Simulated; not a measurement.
# PtSeS: electron bands

A single layer of PtSeS with a hexagonal cell, 2.5 Å from its lowest to its highest nuclei, a = 3.660 Å in the plane. These bands were computed with PBE (a plane-wave cutoff of 420 eV and 8 × 8 × 1 k-points). Zero is the top of the valence band.

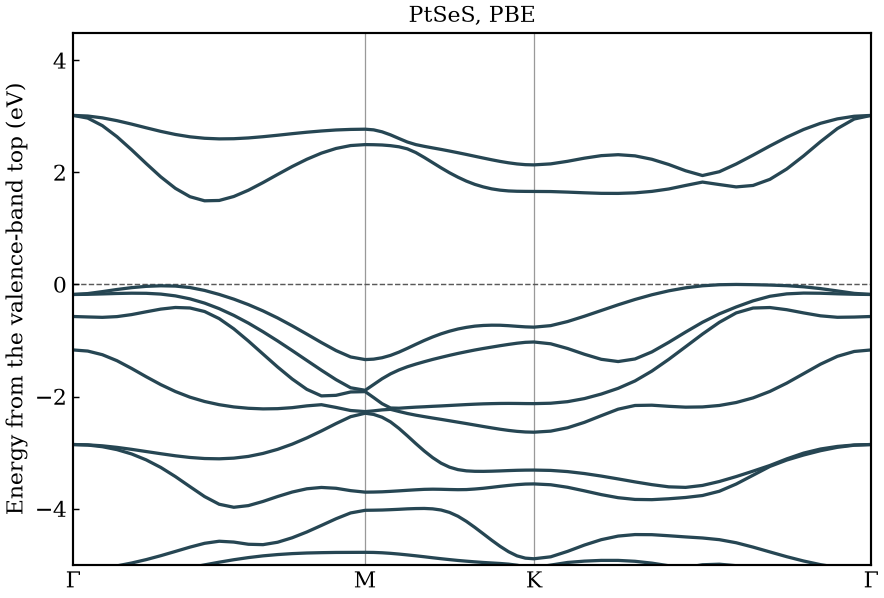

Along this path the valence-band top lies between Γ and K (about 40 % of the way from Γ) and the conduction-band bottom between Γ and M (about 45 % of the way from Γ). That makes an indirect gap of 1.49 eV. Vertical transitions start at 1.60 eV, between Γ and M (about 45 % of the way from Γ). Gaps from PBE tend to fall short of measured ones, often by a third or more. Spin–orbit coupling is left out.

Cost of the run (SCF and bands, PBE, PtSeS, 3 atoms, k-mesh 8×8×1, cutoff 420 eV): 4.9 s of wall time on 4 threads of Intel Xeon 6975P-C (Granite Rapids), shared host.
